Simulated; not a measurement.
# Levels of theory for the phonons of MnSi (P2_13), part 2 of 3

Wanted: the same phonon run on MnSi (P2_13) at several levels of theory.

DFT PBEsol, scalar-relativistic, plane waves, PAW (the session's first sound run).

So far, highest optical mode at the zone centre (no LO-TO term) (cm⁻¹): step 5 (phonons at this level, level PBEsol, PAW) 481.

The database entry behind the starting cell differs from later determinations by our own check (0.1 to 0.3 % short, probably kX units), so it need not match the best structure at ambient conditions.

## (6) Relaxation at the next level, level LDA, PAW

LDA is the simplest rung. It overbinds, so a smaller cell is to be expected. The cell is relaxed at this level first, starting from the base cell; the level goes from PBEsol, PAW to LDA, PAW.

This step: DFT LDA, scalar-relativistic, plane waves, PAW.

input.yaml

```yaml
crystal:
  lattice:
    - [4.47020341, 0.0, 0.0]
    - [0.0, 4.47020341, 0.0]
    - [0.0, 0.0, 4.47020341]
  atoms:
    - { symbol: Mn, position: [0.1370917753, 0.1370917753, 0.1370917753], spin: 0.98 }
    - { symbol: Mn, position: [0.3629082247, 0.8629082247, 0.6370917753], spin: 0.98 }
    - { symbol: Mn, position: [0.6370917753, 0.3629082247, 0.8629082247], spin: 0.98 }
    - { symbol: Mn, position: [0.8629082247, 0.6370917753, 0.3629082247], spin: 0.98 }
    - { symbol: Si, position: [0.8453578294, 0.8453578294, 0.8453578294] }
    - { symbol: Si, position: [0.6546421706, 0.1546421706, 0.3453578294] }
    - { symbol: Si, position: [0.3453578294, 0.6546421706, 0.1546421706] }
    - { symbol: Si, position: [0.1546421706, 0.3453578294, 0.6546421706] }
kpoints:
  mp_grid: { grid: [8, 8, 8] }
hamiltonian:
  xc: lda
scf:
  occupations: { method: gaussian, width: 0.15 }
output:
  forces: true
  stress: true
  eigenvalues: true
  populations: true
magnetization:
  spin_polarized: true
relax:
  adjacent_minimum: "off"
  f_tol: 0.001
  max_steps: 60
  cell: { stress_tol: 0.01 }
```

Launch:

```console
dft run input.yaml --threads 16 --pin off --max-ram 61440MiB --backend cuda --events-out ev --progress --plain --runs-dir out
```

Numbers of over 12 decimals in the logs are rounded to 6 here.

The program printed:

```text
[...]
GPU FFT provider: cuFFT
GPU libraries: cuBLAS 13.8.1, cuFFT 12.4.0, cuSOLVER 12.3.2
[...]
Crystal: 8 atoms, lattice volume = 89.327 Å³
Basis set: ecut = 420 eV, 1743 PW (Γ)
Bands: 48, of which v1, the nominal top of the filled ones, is band 38 counted from 1 (37 counted from 0)
Symmetry: 12 space group operations
[...]
--- Löwdin populations: 8 sites ---
  site symbol       q [e]    m [muB]
     0     Mn     14.7483     0.6844
     1     Mn     14.7483     0.6844
     2     Mn     14.7483     0.6844
     3     Mn     14.7483     0.6844
     4     Si      4.0209    -0.0500
     5     Si      4.0209    -0.0500
     6     Si      4.0209    -0.0500
     7     Si      4.0209    -0.0500
  spilling = 0.012145 (of n_electrons = 76.000000)
[key lines of the parts left out:]
SCF converged after 8 iterations
Magnetization: 2.5394 μB (39.2697 up, 36.7303 down)
Free energy (F): -17804.253900 eV
Fermi energy:    16.853308 eV
P = ⅓ Tr σ = -0.0002 GPa (-0.002 kbar)
```

Wall time 6.8 s (1 × NVIDIA GB200 with 16 threads of Arm Neoverse V2, shared host); peak memory 1 GiB.

The steps of the relaxation:

| step | energy less that of the first step (eV) | largest force component (eV/Å) | pressure (GPa) | volume (Å³) |
| --- | --- | --- | --- | --- |
| 1 | 0.0000 | 0.0480 | -6.28 | 89.33 |
| 2 | -0.0429 | 0.0218 | -2.56 | 87.80 |
| 3 | -0.0512 | 0.0004 | 0.10 | 86.78 |
| 4 | -0.0512 | 0.0000 | 0.00 | 86.82 |
| 5* | -0.0501 | 0.0001 | -0.02 | 86.82 |
| 6 | -0.0501 | 0.0000 | 0.00 | 86.81 |
| 7* | -0.0501 | 0.0000 | 0.00 | 86.81 |

Relaxation steps marked * repeat the geometry before them on a plane-wave basis chosen anew for their cell, so energy and pressure can jump there.

Forces are held to the 12 operations that the run works with; a distortion that breaks them can't arise in this run.

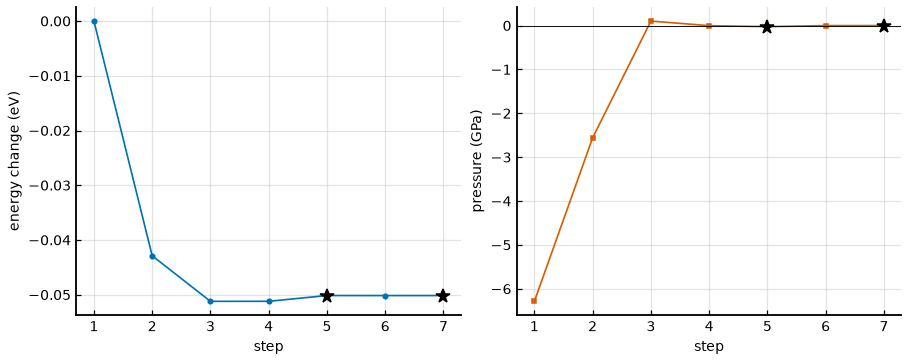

Energy and pressure along the relaxation. Stars mark steps on a basis chosen anew.

| conventional cell, symmetrised | before | after | change |
| --- | --- | --- | --- |
| a (Å) | 4.470 | 4.428 | -0.9 % |
| b (Å) | 4.470 | 4.428 | -0.9 % |
| c (Å) | 4.470 | 4.428 | -0.9 % |
| volume (Å³/atom) | 11.17 | 10.85 | -2.8 % |

Final coordinates:

```cif
data_structure
_symmetry_space_group_name_H-M 'P 1'
_symmetry_Int_Tables_number 1
_cell_length_a 4.4278
_cell_length_b 4.4278
_cell_length_c 4.4278
_cell_angle_alpha 90.000
_cell_angle_beta 90.000
_cell_angle_gamma 90.000
_cell_volume 86.81
loop_
_atom_site_label
_atom_site_type_symbol
_atom_site_fract_x
_atom_site_fract_y
_atom_site_fract_z
_atom_site_occupancy
Mn1 Mn 0.13734 0.13734 0.13734 1
Mn2 Mn 0.36266 0.86266 0.63734 1
Mn3 Mn 0.63734 0.36266 0.86266 1
Mn4 Mn 0.86266 0.63734 0.36266 1
Si5 Si 0.84539 0.84539 0.84539 1
Si6 Si 0.65461 0.15461 0.34539 1
Si7 Si 0.34539 0.65461 0.15461 1
Si8 Si 0.15461 0.34539 0.65461 1
```

This step gave:

* magnetization: 2.539 μB
* absolute magnetization: 2.812 μB
* site moments: 0.6200, 0.6200, 0.6200, 0.6200, -0.01698, -0.01698, -0.01698, -0.01698 μB
* pressure: -1.89e-4 GPa
* volume per atom: 10.85 Å³

The volume is 10.85 Å³/atom, -2.8 % against the base level.

## (7) Phonons at this level, level LDA, PAW

Phonons at this level's own cell.

input.yaml

```yaml
crystal:
  lattice:
    - [4.4277787384, 0.0, 0.0]
    - [0.0, 4.4277787384, 0.0]
    - [0.0, 0.0, 4.4277787384]
  atoms:
    - { symbol: Mn, position: [0.1373440284, 0.1373440284, 0.1373440284], spin: 0.68 }
    - { symbol: Mn, position: [0.3626559716, 0.8626559716, 0.6373440284], spin: 0.68 }
    - { symbol: Mn, position: [0.6373440284, 0.3626559716, 0.8626559716], spin: 0.68 }
    - { symbol: Mn, position: [0.8626559716, 0.6373440284, 0.3626559716], spin: 0.68 }
    - { symbol: Si, position: [0.845389588, 0.845389588, 0.845389588] }
    - { symbol: Si, position: [0.654610412, 0.154610412, 0.345389588] }
    - { symbol: Si, position: [0.345389588, 0.654610412, 0.154610412] }
    - { symbol: Si, position: [0.154610412, 0.345389588, 0.654610412] }
kpoints:
  mp_grid: { grid: [8, 8, 8] }
hamiltonian:
  xc: lda
scf:
  occupations: { method: gaussian, width: 0.15 }
output:
  eigenvalues: true
  populations: true
magnetization:
  spin_polarized: true
phonons:
  method: dfpt
```

The program printed:

```text
[...]
Crystal: 8 atoms, lattice volume = 86.808 Å³
Basis set: ecut = 420 eV, 1743 PW (Γ), exchange–correlation on 60×60×60 points (8 copies of the dense FFT grid, shifted against one another)
Bands: 48, of which v1, the nominal top of the filled ones, is band 38 counted from 1 (37 counted from 0)
Symmetry: 12 space group operations
[...]
k-points: 45 of 512 (time reversal used)
[...]
--- Löwdin populations: 8 sites ---
  site symbol       q [e]    m [muB]
     0     Mn     14.7483     0.6844
     1     Mn     14.7483     0.6844
     2     Mn     14.7483     0.6844
     3     Mn     14.7483     0.6844
     4     Si      4.0209    -0.0500
     5     Si      4.0209    -0.0500
     6     Si      4.0209    -0.0500
     7     Si      4.0209    -0.0500
  spilling = 0.012145 (of n_electrons = 76.000000)
[key lines of the parts left out:]
SCF converged after 7 iterations
Magnetization: 2.5394 μB (39.2697 up, 36.7303 down)
Free energy (F): -17804.253904 eV
Fermi energy:    16.853308 eV
```

The job ended after 8.7 s (1 × NVIDIA GB200 with 16 threads; peak memory 3.5 GiB; 44 s of CPU time).

The highest optical mode at the zone centre (no LO-TO term) is 489.1 cm⁻¹, +8.6 cm⁻¹ against the base run, at a volume -2.8 % from the base. Acoustic zeros apart, the lowest mode solved is real, 212 cm⁻¹.

## (8) Relaxation at the next level, level PBE, PAW

PBE is the common GGA; it tends to give cells a little large. The cell is relaxed at this level first, starting from the base cell; the level goes from PBEsol, PAW to PBE, PAW.

This step: DFT PBE, scalar-relativistic, plane waves, PAW.

input.yaml

```yaml
crystal:
  lattice:
    - [4.47020341, 0.0, 0.0]
    - [0.0, 4.47020341, 0.0]
    - [0.0, 0.0, 4.47020341]
  atoms:
    - { symbol: Mn, position: [0.1370917753, 0.1370917753, 0.1370917753], spin: 0.98 }
    - { symbol: Mn, position: [0.3629082247, 0.8629082247, 0.6370917753], spin: 0.98 }
    - { symbol: Mn, position: [0.6370917753, 0.3629082247, 0.8629082247], spin: 0.98 }
    - { symbol: Mn, position: [0.8629082247, 0.6370917753, 0.3629082247], spin: 0.98 }
    - { symbol: Si, position: [0.8453578294, 0.8453578294, 0.8453578294] }
    - { symbol: Si, position: [0.6546421706, 0.1546421706, 0.3453578294] }
    - { symbol: Si, position: [0.3453578294, 0.6546421706, 0.1546421706] }
    - { symbol: Si, position: [0.1546421706, 0.3453578294, 0.6546421706] }
kpoints:
  mp_grid: { grid: [8, 8, 8] }
hamiltonian:
  xc: pbe
scf:
  occupations: { method: gaussian, width: 0.15 }
output:
  forces: true
  stress: true
  eigenvalues: true
  populations: true
magnetization:
  spin_polarized: true
relax:
  adjacent_minimum: "off"
  f_tol: 0.001
  max_steps: 60
  cell: { stress_tol: 0.01 }
```

The program printed:

```text
[...]
GPU FFT provider: cuFFT
GPU libraries: cuBLAS 13.8.1, cuFFT 12.4.0, cuSOLVER 12.3.2
[...]
Crystal: 8 atoms, lattice volume = 89.327 Å³
Basis set: ecut = 420 eV, 1743 PW (Γ), exchange–correlation on 60×60×60 points (8 copies of the dense FFT grid, shifted against one another)
[...]
--- Löwdin populations: 8 sites ---
  site symbol       q [e]    m [muB]
     0     Mn     14.6812     1.0621
     1     Mn     14.6812     1.0621
     2     Mn     14.6812     1.0621
     3     Mn     14.6812     1.0621
     4     Si      4.0826    -0.0953
     5     Si      4.0826    -0.0953
     6     Si      4.0826    -0.0953
     7     Si      4.0826    -0.0953
  spilling = 0.012434 (of n_electrons = 76.000000)
[key lines of the parts left out:]
SCF converged after 7 iterations
Magnetization: 3.8604 μB (39.9302 up, 36.0698 down)
Free energy (F): -18142.316941 eV
Fermi energy:    16.091218 eV
P = ⅓ Tr σ = -0.0002 GPa (-0.002 kbar)
```

The job ended after 6.9 s (1 × NVIDIA GB200 with 16 threads; peak memory 1.1 GiB; 26 s of CPU time).

Step by step:

| step | energy less that of the first step (eV) | largest force component (eV/Å) | pressure (GPa) | volume (Å³) |
| --- | --- | --- | --- | --- |
| 1 | 0.0000 | 0.0200 | 6.98 | 89.33 |
| 2 | -0.0508 | 0.0112 | 2.57 | 91.07 |
| 3 | -0.0591 | 0.0009 | 0.12 | 92.12 |
| 4 | -0.0591 | 0.0003 | 0.00 | 92.17 |
| 5* | -0.0600 | 0.0003 | 0.02 | 92.17 |
| 6 | -0.0600 | 0.0001 | 0.00 | 92.18 |
| 7* | -0.0600 | 0.0001 | 0.00 | 92.18 |

Relaxation steps marked * repeat the geometry before them on a plane-wave basis chosen anew for their cell, so energy and pressure can jump there.

Forces are held to the 12 operations that the run works with; a distortion that breaks them can't arise in this run.

| conventional cell, symmetrised | before | after | change |
| --- | --- | --- | --- |
| a (Å) | 4.470 | 4.517 | +1.1 % |
| b (Å) | 4.470 | 4.517 | +1.1 % |
| c (Å) | 4.470 | 4.517 | +1.1 % |
| volume (Å³/atom) | 11.17 | 11.52 | +3.2 % |

The volume is 11.52 Å³/atom, +3.2 % against the base level.

## (9) Phonons at this level, level PBE, PAW

Phonons at this level's own cell.

input.yaml

```yaml
crystal:
  lattice:
    - [4.5172470509, 0.0, 0.0]
    - [0.0, 4.5172470509, 0.0]
    - [0.0, 0.0, 4.5172470509]
  atoms:
    - { symbol: Mn, position: [0.1364443561, 0.1364443561, 0.1364443561], spin: 1.07 }
    - { symbol: Mn, position: [0.3635556439, 0.8635556439, 0.6364443561], spin: 1.07 }
    - { symbol: Mn, position: [0.6364443561, 0.3635556439, 0.8635556439], spin: 1.07 }
    - { symbol: Mn, position: [0.8635556439, 0.6364443561, 0.3635556439], spin: 1.07 }
    - { symbol: Si, position: [0.8451822461, 0.8451822461, 0.8451822461] }
    - { symbol: Si, position: [0.6548177539, 0.1548177539, 0.3451822461] }
    - { symbol: Si, position: [0.3451822461, 0.6548177539, 0.1548177539] }
    - { symbol: Si, position: [0.1548177539, 0.3451822461, 0.6548177539] }
kpoints:
  mp_grid: { grid: [8, 8, 8] }
hamiltonian:
  xc: pbe
scf:
  occupations: { method: gaussian, width: 0.15 }
output:
  eigenvalues: true
  populations: true
magnetization:
  spin_polarized: true
phonons:
  method: dfpt
```

The program printed:

```text
[...]
Crystal: 8 atoms, lattice volume = 92.177 Å³
Basis set: ecut = 420 eV, 1791 PW (Γ), exchange–correlation on 64×64×64 points (8 copies of the dense FFT grid, shifted against one another)
Bands: 49, of which v1, the nominal top of the filled ones, is band 38 counted from 1 (37 counted from 0)
Symmetry: 12 space group operations
[...]
k-points: 45 of 512 (time reversal used)
[...]
--- Löwdin populations: 8 sites ---
  site symbol       q [e]    m [muB]
     0     Mn     14.6812     1.0621
     1     Mn     14.6812     1.0621
     2     Mn     14.6812     1.0621
     3     Mn     14.6812     1.0621
     4     Si      4.0826    -0.0953
     5     Si      4.0826    -0.0953
     6     Si      4.0826    -0.0953
     7     Si      4.0826    -0.0953
  spilling = 0.012434 (of n_electrons = 76.000000)
[key lines of the parts left out:]
SCF converged after 8 iterations
Magnetization: 3.8604 μB (39.9302 up, 36.0698 down)
Free energy (F): -18142.316941 eV
Fermi energy:    16.091217 eV
```

Run time: 10 s. Hardware: 1 × NVIDIA GB200 with 16 threads; peak memory 3.7 GiB.

Patterns of degenerate modes are one choice out of their space. Modes at Γ, with each element's share of the kinetic energy:

| mode | frequency (cm⁻¹) | symmetry | Mn % | Si % |
| --- | --- | --- | --- | --- |
| 1 | 0.0 | acoustic | 66 | 34 |
| 2 | 0.0 | acoustic | 66 | 34 |
| 3 | 0.0 | acoustic | 66 | 34 |
| 4 | 209.2 | E | 49 | 51 |
| 5 | 209.2 | E | 49 | 51 |
| 6 | 212.0 | T | 67 | 33 |
| 7 | 212.0 | T | 67 | 33 |
| 8 | 212.0 | T | 67 | 33 |
| 9 | 248.1 | T | 76 | 24 |
| 10 | 248.1 | T | 76 | 24 |
| 11 | 248.1 | T | 76 | 24 |
| 12 | 280.7 | A | 97 | 3 |
| 13 | 327.3 | T | 41 | 59 |
| 14 | 327.3 | T | 41 | 59 |
| 15 | 327.3 | T | 41 | 59 |
| 16 | 333.4 | E | 51 | 49 |
| 17 | 333.4 | E | 51 | 49 |
| 18 | 338.8 | T | 26 | 74 |
| 19 | 338.8 | T | 26 | 74 |
| 20 | 338.8 | T | 26 | 74 |
| 21 | 407.4 | A | 3 | 97 |
| 22 | 462.7 | T | 23 | 77 |
| 23 | 462.7 | T | 23 | 77 |
| 24 | 462.7 | T | 23 | 77 |

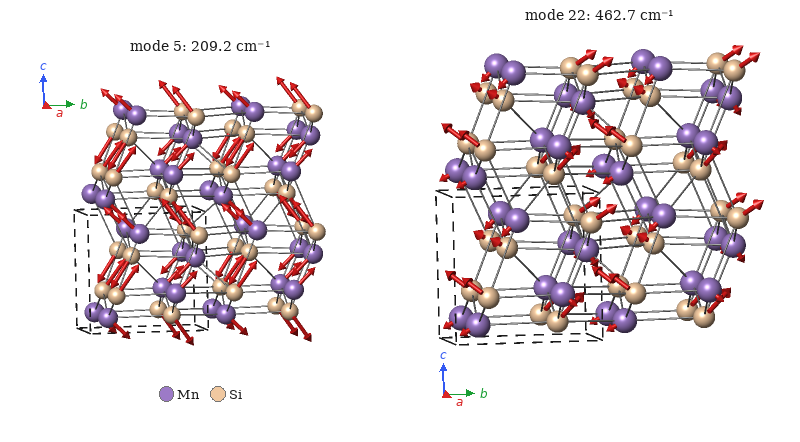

Displacement patterns of modes 5 and 22 at Γ; arrows are exaggerated. 2×2×2 cells are drawn.

The highest optical mode at the zone centre (no LO-TO term) is 462.7 cm⁻¹, -17.8 cm⁻¹ against the base run, at a volume +3.2 % from the base. Acoustic zeros apart, the lowest mode solved is real, 209 cm⁻¹.

## (10) Relaxation at the next level, level PBE+D3(BJ), PAW, dispersion d3bj

PBE is the common GGA; it tends to give cells a little large. A dispersion correction is added, which pulls weakly bound parts together and so changes the cell and the soft modes. The cell is relaxed at this level first, starting from the base cell; the level goes from PBEsol, PAW to PBE+D3(BJ), PAW. More than one thing changes, so a shift can't be laid on one alone.

This step: DFT PBE+D3(BJ), scalar-relativistic, plane waves, PAW.

input.yaml

```yaml
crystal:
  lattice:
    - [4.47020341, 0.0, 0.0]
    - [0.0, 4.47020341, 0.0]
    - [0.0, 0.0, 4.47020341]
  atoms:
    - { symbol: Mn, position: [0.1370917753, 0.1370917753, 0.1370917753], spin: 0.98 }
    - { symbol: Mn, position: [0.3629082247, 0.8629082247, 0.6370917753], spin: 0.98 }
    - { symbol: Mn, position: [0.6370917753, 0.3629082247, 0.8629082247], spin: 0.98 }
    - { symbol: Mn, position: [0.8629082247, 0.6370917753, 0.3629082247], spin: 0.98 }
    - { symbol: Si, position: [0.8453578294, 0.8453578294, 0.8453578294] }
    - { symbol: Si, position: [0.6546421706, 0.1546421706, 0.3453578294] }
    - { symbol: Si, position: [0.3453578294, 0.6546421706, 0.1546421706] }
    - { symbol: Si, position: [0.1546421706, 0.3453578294, 0.6546421706] }
kpoints:
  mp_grid: { grid: [8, 8, 8] }
hamiltonian:
  xc: pbe
  dispersion: d3bj
scf:
  occupations: { method: gaussian, width: 0.15 }
output:
  forces: true
  stress: true
  eigenvalues: true
  populations: true
magnetization:
  spin_polarized: true
relax:
  adjacent_minimum: "off"
  f_tol: 0.001
  max_steps: 60
  cell: { stress_tol: 0.01 }
```

The program printed:

```text
[...]
GPU FFT provider: cuFFT
GPU libraries: cuBLAS 13.8.1, cuFFT 12.4.0, cuSOLVER 12.3.2
[...]
Crystal: 8 atoms, lattice volume = 89.327 Å³
Basis set: ecut = 420 eV, 1743 PW (Γ), exchange–correlation on 60×60×60 points (8 copies of the dense FFT grid, shifted against one another)
[...]
--- Löwdin populations: 8 sites ---
  site symbol       q [e]    m [muB]
     0     Mn     14.7011     1.0186
     1     Mn     14.7011     1.0186
     2     Mn     14.7011     1.0186
     3     Mn     14.7011     1.0186
     4     Si      4.0612    -0.0865
     5     Si      4.0612    -0.0865
     6     Si      4.0612    -0.0865
     7     Si      4.0612    -0.0865
  spilling = 0.012506 (of n_electrons = 76.000000)
[key lines of the parts left out:]
SCF converged after 6 iterations
Magnetization: 3.7251 μB (39.8626 up, 36.1374 down)
Free energy (F): -18145.907144 eV
Fermi energy:    16.658279 eV
P = ⅓ Tr σ = -0.0001 GPa (-0.001 kbar)
```

Run time: 4.1 s. Hardware: 1 × NVIDIA GB200 with 16 threads; peak memory 1.1 GiB.

Little changed from the start: no atom moved by 0.005 Å and no cell edge by 0.1 %.

The volume is 11.17 Å³/atom, +0.1 % against the base level.

(Continued in part 3 of 3.)

[Logs are printed without paths, hosts, clocks, repeated set-up lines and the standing remarks that a program may print on its own settings, such as how far it seeks lower states.]

[Hosts, paths, dates, database ids (printed as entryN), source tags and the programs' standing remarks are cut or masked in the printed files.]
